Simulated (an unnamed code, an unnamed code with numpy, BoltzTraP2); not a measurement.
GaP, space group R-3m: hole mobility against temperature.

Level of theory: DFT LDA, scalar-relativistic, plane waves, PAW, in the unnamed code with numpy post-processing. Run with masses from DFT LDA, scalar-relativistic, plane waves, PAW, coupling from DFT LDA, scalar-relativistic, plane waves, PAW, ε∞ 12.607, ε static 13.65, LO energy 41.23 meV, effective (Hellwarth-Biaggio B), longitudinal modulus 174.9 GPa, potential reference deepest semicore band, electron DOS mass 0.29 m_e, one valley and band, electron conductivity mass 0.267 m_e, electron valleys or bands 3, electron deformation potential 4.41 eV (0.5 at least), hole DOS mass 0.564 m_e, one valley and band, hole conductivity mass 0.393 m_e, hole valleys or bands 2, hole deformation potential 3.87 eV (0.5 at least). The relaxation-time mobilities include in-scattering, computed again from the inputs after a first pass without it. The continuum model cannot tell whether a carrier traps itself on a few atoms, as holes do in many halides and oxides. Two models stand side by side: the polaron model dresses the carrier and counts polar modes alone, while the relaxation-time model keeps the bare mass and adds acoustic and impurity scattering, so their mobilities need not agree. Hellwarth's formula also reads low where kT is well under the phonon energy, by about 3kT/2ħω.

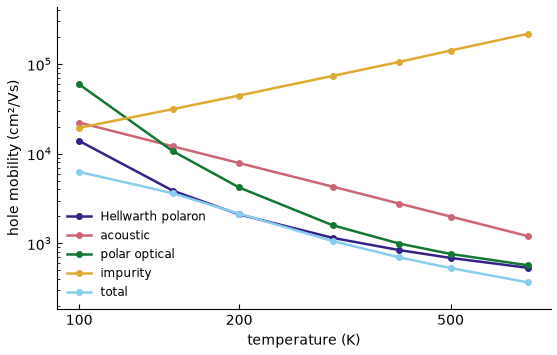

Hole mobility, plotted against temperature.

Question: Read off the main features.

More phonons scatter more, so the phonon-limited mobility falls as the temperature rises. The hole mobility is 1150 cm²/Vs at 300 K (Hellwarth polaron); 4290 cm²/Vs at 300 K (acoustic), going as T^-1.5 above 200 K; 1590 cm²/Vs at 300 K (polar optical).

Models at n = N_ionised = 1e16 cm^-3; no intervalley or optical deformation scattering. Hole mobility against temperature; values in cm²/Vs:

| temperature (K) | Hellwarth polaron | acoustic | polar optical | impurity | total |
| --- | --- | --- | --- | --- | --- |
| 100 | 13900 | 22300 | 59500 | 19500 | 6270 |
| 150 | 3870 | 12100 | 10700 | 31500 | 3620 |
| 200 | 2100 | 7870 | 4200 | 44700 | 2140 |
| 300 | 1150 | 4290 | 1590 | 74000 | 1060 |
| 400 | 840 | 2780 | 994 | 1.1e5 | 697 |
| 500 | 687 | 1990 | 761 | 1.4e5 | 529 |
| 700 | 532 | 1200 | 568 | 2.2e5 | 366 |

Measured cost of this study's runs, whether or not they are used above (GaP, 4 atoms), all on 2 threads of Intel Xeon 6975P-C (Granite Rapids), shared host:

| program | run | level | k-mesh | cutoff | dense mesh | runs | wall time |
| --- | --- | --- | --- | --- | --- | --- | --- |
| unnamed code | SCF | LDA | 6×6×6 | 420 eV | – | 2 | 0.92 to 2 s each |
| unnamed code | cell relaxation | LDA | 9×9×9 | 420 eV | – | 2 | 4.6 to 16 s each |
| unnamed code | SCF, dense-mesh levels and bands, from a saved state | LDA | 9×9×9 | 420 eV | 12×12×12 to 18×18×18 | 2 | 5.5 to 12 s each |
| unnamed code | SCF and states at listed k-points, from a saved state | LDA | 9×9×9 | 420 eV | – | 3 | 2.4 to 4.7 s each |
| BoltzTraP2 | BoltzTraP2 interpolation and integration | LDA | – | – | 12×12×12 to 18×18×18 | 2 | 3.8 to 6 s each |
| unnamed code | relaxation of atoms and states at listed k-points | LDA | 6×6×6 | 420 eV | – | 6 | 2.9 to 6.8 s each |
| unnamed code | relaxation of atoms (altered settings) | LDA | 6×6×6 | 420 eV | – | 1 | 4.7 s |
| unnamed code | DFPT phonons | LDA | 9×9×9 | 420 eV | – | 1 | 2.4 min |
| unnamed code | SCF | BLYP | 9×9×9 | 420 eV | – | 1 | 2.4 s |
| unnamed code | SCF, dense-mesh levels and bands, from a saved state | BLYP | 9×9×9 | 420 eV | 18×18×18 | 1 | 11 s |
| unnamed code | SCF and states at listed k-points, from a saved state | BLYP | 9×9×9 | 420 eV | – | 3 | 2.4 to 5.6 s each |
| BoltzTraP2 | BoltzTraP2 interpolation and integration | BLYP | – | – | 18×18×18 | 1 | 4.8 s |
| unnamed code | SCF, dense-mesh levels and bands, from a saved state (altered settings) | LDA | 9×9×9 | 250 eV to 420 eV | 6×6×6 to 18×18×18 | 2 | 3.2 to 6.1 s each |
| BoltzTraP2 | BoltzTraP2 interpolation and integration (altered settings) | LDA | – | – | 6×6×6 to 18×18×18 | 2 | 3.3 to 6.1 s each |
| unnamed code | SCF (altered settings) | LDA | 9×9×9 | 250 eV | – | 2 | 1.3 to 1.6 s each |
| unnamed code | SCF and states at listed k-points, from a saved state (altered settings) | LDA | 9×9×9 | 250 eV | – | 3 | 1.4 to 2.8 s each |

[Hosts, paths, dates, database ids (printed as entryN), source tags and the programs' standing remarks are cut or masked in the printed files.]
